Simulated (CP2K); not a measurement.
**C4H6 (cyclobutene) at PBE/DZVP-MOLOPT-SR-GTH (core potential)**

Aim: the vertical singlet–triplet gap of C4H6 (cyclobutene) at PBE/DZVP-MOLOPT-SR-GTH (core potential), from 2 runs. 

The calculation is run with CP2K 2026.2.

1 further run of the same task is left out (set aside as unsound or not needed).

**The experiment to reproduce.**

From NIST CCCBDB, for the gas: dipole moment 0.13 D.

The runs below are set against these values where they give the same quantity.

### 1 Starting point

The species is C4H6 (10 atoms), meant as a singlet with charge 0. As SMILES, `C1=CCC1`. The coordinates come from a PBE0-D4/def2-TZVP relaxation.

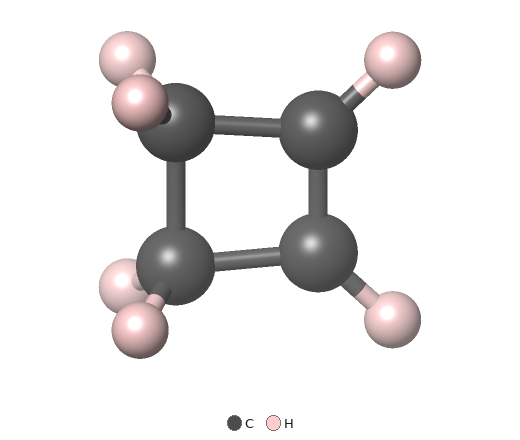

Viewed from a chosen angle; carbon dark grey, hydrogen pink.

### 2 The energy at PBE/DZVP-MOLOPT-SR-GTH (core potential)

Contents of calc.inp:

```
&force_eval
 method QS
 &dft
  basis_set_file_name BASIS_MOLOPT
  potential_file_name GTH_POTENTIALS
  &qs
   method GPW
   eps_default 1.0E-10
  &end
  ! real-space grids
  &mgrid
   cutoff 400
   rel_cutoff 50
   ngrids 4
  &end
  &poisson
   periodic NONE
   poisson_solver MULTIPOLE
  &end
  &scf
   scf_guess ATOMIC
   eps_scf 1.0E-06
   max_scf 150
   added_mos 10
   &diagonalization
    algorithm STANDARD
   &end
   &mixing
    method DIRECT_P_MIXING
    alpha 0.4
   &end
  &end
  ! exchange and correlation
  &xc
   &xc_functional PBE
   &end
  &end
  ! extra output
  &print
   &moments
    periodic F
    reference COM
    max_moment 1
   &end
   &mo ON
    energies T
    occupation_numbers T
    ndigits 6
    &each
     qs_scf 0
    &end
    add_last NUMERIC
   &end
   &hirshfeld OFF
   &end
  &end
 &end
 ! structure
 &subsys
  &cell
   abc 10.9 10.8 9.7
   periodic NONE
  &end
  &coord
   UNIT bohr
   C     -0.6236096     1.9095682    -0.7301902
   C     -2.0692501     0.2301686     0.4716756
   C      0.0296687    -1.6708958     0.7844253
   C      1.7183280     0.2910178    -0.6196412
   H     -0.9758546     3.7696257    -1.5134817
   H     -4.0392896     0.2107045     1.0336802
   H     -0.2244995    -3.4646239    -0.2091927
   H      0.5999880    -2.0709509     2.7298984
   H      3.2830212     1.0461524     0.4988877
   H      2.4585337    -0.3477096    -2.4402033
  &end
  &topology
   &center_coordinates
   &end
  &end
  &kind C
   basis_set DZVP-MOLOPT-SR-GTH-q4
   potential GTH-PBE-q4
  &end
  &kind H
   basis_set DZVP-MOLOPT-SR-GTH-q1
   potential GTH-PBE-q1
  &end
 &end
&end

&global
 project calc
 run_type ENERGY
 print_level MEDIUM
&end
```

Started as:

```sh
OMP_NUM_THREADS=1 cp2k.psmp calc.inp > calc.out
```

Log:

```text
CP2K| version string:                                       CP2K version 2026.2
[...]
 GLOBAL| Method name                                                        CP2K
[...]
 GLOBAL| Run type                                                         ENERGY
[...]
 DFT| Spin restricted Kohn-Sham (RKS) calculation                            RKS
 DFT| Multiplicity                                                             1
[...]
 DFT| Charge                                                                   0
[...]
 FUNCTIONAL| PBE:
 QS| Method:                                                                 GPW
[...]
 QS| Density cutoff [a.u.]:                                                200.0
[...]
 QS| Relative density cutoff [a.u.]:                                        25.0
[...]
                             - Atoms:                                         10
[...]
                             - Spherical basis functions:                     82
[...]
 Number of electrons:                                                         22
[...]
     1 P_Mix/Diag. 0.40E+00    1.6     0.90222146       -25.2800075460 -2.53E+01
[...]
    11 DIIS/Diag.  0.59E-06    1.7     0.00000046       -26.2549322946 -6.77E-11
  *** SCF run converged in    11 steps ***
[...]
  Overlap energy of the core charge distribution:               0.00000278981083
  Self energy of the core charge distribution:                -61.80287546027719
  Core Hamiltonian energy:                                     19.78239639419183
  Hartree energy:                                              24.90046288015413
  Exchange-correlation energy:                                 -9.13491889849564
  Total energy:                                               -26.25493229461605
[...]
                     Mulliken Population Analysis
 #  Atom  Element  Kind  Atomic population                           Net charge
       1     C        1          4.018748                             -0.018748
       2     C        1          4.018663                             -0.018663
       3     C        1          4.183480                             -0.183480
       4     C        1          4.183584                             -0.183584
       5     H        2          0.958445                              0.041555
       6     H        2          0.958428                              0.041572
       7     H        2          0.919701                              0.080299
       8     H        2          0.919611                              0.080389
       9     H        2          0.919698                              0.080302
      10     H        2          0.919642                              0.080358
 # Total charge                             22.000000                 -0.000000
[...]
  Dipole moment [Debye]
    X=  0.1078216E+00 Y= -0.8700714E-01 Z=  0.1145688E-01  Total=      0.1390216
 ENERGY| Total FORCE_EVAL ( QS ) energy [hartree]            -26.254932294616047
[...]
```

Wall time 20 s (1 thread of Arm Neoverse V1, shared host); peak memory 0.88 GiB.

### 3 The triplet, same level

Contents of run.inp:

```
&GLOBAL
  PROJECT_NAME run
  RUN_TYPE ENERGY
  PRINT_LEVEL MEDIUM
&END

&FORCE_EVAL
  METHOD QUICKSTEP
  &DFT
    BASIS_SET_FILE_NAME BASIS_MOLOPT
    POTENTIAL_FILE_NAME GTH_POTENTIALS
    MULTIPLICITY 3
    UNRESTRICTED_KOHN_SHAM T
    &QS
      METHOD GPW
      EPS_DEFAULT 1.0E-10
    &END
    &MGRID
      CUTOFF 400
      REL_CUTOFF 50
      NGRIDS 4
    &END
    &POISSON
      PERIODIC NONE
      POISSON_SOLVER MULTIPOLE
    &END
    &SCF
      SCF_GUESS ATOMIC
      EPS_SCF 1.0E-06
      MAX_SCF 40
      &OT
        MINIMIZER DIIS
        PRECONDITIONER FULL_ALL
      &END
      &OUTER_SCF
        EPS_SCF 1.0E-06
        MAX_SCF 5
      &END
    &END
    &XC
      &XC_FUNCTIONAL PBE
      &END
    &END
    &PRINT
      &MOMENTS
        PERIODIC F
        REFERENCE COM
        MAX_MOMENT 1
      &END
      &MO_CUBES
        NLUMO 1
        NHOMO -1
        WRITE_CUBE F
      &END
      &HIRSHFELD OFF
      &END
    &END
  &END
  &SUBSYS
    &CELL
      ABC 10.9 10.8 9.7
      PERIODIC NONE
    &END
    &COORD
      UNIT bohr
      C     -0.6236096     1.9095682    -0.7301902
      C     -2.0692501     0.2301686     0.4716756
      C      0.0296687    -1.6708958     0.7844253
      C      1.7183280     0.2910178    -0.6196412
      H     -0.9758546     3.7696257    -1.5134817
      H     -4.0392896     0.2107045     1.0336802
      H     -0.2244995    -3.4646239    -0.2091927
      H      0.5999880    -2.0709509     2.7298984
      H      3.2830212     1.0461524     0.4988877
      H      2.4585337    -0.3477096    -2.4402033
    &END
    &TOPOLOGY
      &CENTER_COORDINATES
      &END
    &END
    &KIND C
      BASIS_SET DZVP-MOLOPT-SR-GTH-q4
      POTENTIAL GTH-PBE-q4
    &END
    &KIND H
      BASIS_SET DZVP-MOLOPT-SR-GTH-q1
      POTENTIAL GTH-PBE-q1
    &END
  &END
&END
```

Started as:

```sh
OMP_NUM_THREADS=1 cp2k.psmp -i run.inp -o run.out
```

Log, shortened:

```text
CP2K| version string:                                       CP2K version 2026.2
[...]
 GLOBAL| Method name                                                        CP2K
[...]
 GLOBAL| Run type                                                         ENERGY
[...]
 DFT| Spin unrestricted (spin-polarized) Kohn-Sham calculation               UKS
 DFT| Multiplicity                                                             3
[...]
 DFT| Charge                                                                   0
[...]
 FUNCTIONAL| PBE:
 QS| Method:                                                                 GPW
[...]
 QS| Density cutoff [a.u.]:                                                200.0
[...]
 QS| Relative density cutoff [a.u.]:                                        25.0
[...]
                             - Atoms:                                         10
[...]
                             - Spherical basis functions:                     82
[...]
 Number of electrons:                                                         12
[...]
     1 OT DIIS     0.15E+00    2.7     0.10659400       -23.4707564349 -2.35E+01
[...]
     3 OT DIIS     0.15E+00    3.0     0.00000045       -26.0978622112 -4.63E-09
  *** SCF run converged in     3 steps ***
[...]
  Overlap energy of the core charge distribution:               0.00000278981083
  Self energy of the core charge distribution:                -61.80287546027719
  Core Hamiltonian energy:                                     20.10717681680665
  Hartree energy:                                              24.80064188111980
  Exchange-correlation energy:                                 -9.20280823867366
  Total energy:                                               -26.09786221121357
[...]
                     Mulliken Population Analysis
 #  Atom  Element  Kind  Atomic population (alpha,beta) Net charge  Spin moment
       1     C        1         2.490547     1.536434    -0.026981     0.954113
       2     C        1         2.490541     1.536410    -0.026951     0.954132
       3     C        1         2.075056     2.101901    -0.176958    -0.026845
       4     C        1         2.075123     2.101979    -0.177102    -0.026856
[...]
  Dipole moment [Debye]
    X=  0.3033816E+00 Y= -0.2422051E+00 Z=  0.3018773E-01  Total=      0.3893777
[...]
 HOMO - LUMO gap [eV] :    2.878425
 ENERGY| Total FORCE_EVAL ( QS ) energy [hartree]            -26.097862211213574
[...]
```

Wall time 2.2 min (1 thread of Arm Neoverse V1, shared host); peak memory 1.1 GiB.

### 4 Results

Level: PBE/DZVP-MOLOPT-SR-GTH (core potential).

| quantity | value |
| --- | --- |
| singlet: total energy | -26.25493 Eh |
| singlet: dipole moment | 0.14 D |
| singlet: HOMO energy | -5.90 eV |
| singlet: LUMO energy | -0.32 eV |
| singlet: HOMO–LUMO gap | 5.59 eV |
| triplet: total energy | -26.09786 Eh |
| triplet: dipole moment | 0.39 D |
| triplet: HOMO energy (highest over α and β) | -1.51 eV |
| triplet: ⟨S²⟩ | 2.008 |
| vertical energy of the triplet above the singlet | 4.274 eV |

At this shape the triplet lies 4.27 eV (412 kJ/mol) above the singlet. At PBE/DZVP-MOLOPT-SR-GTH: The measured dipole moment is 0.13 D (NIST CCCBDB); the computed value is within 0.01 D.
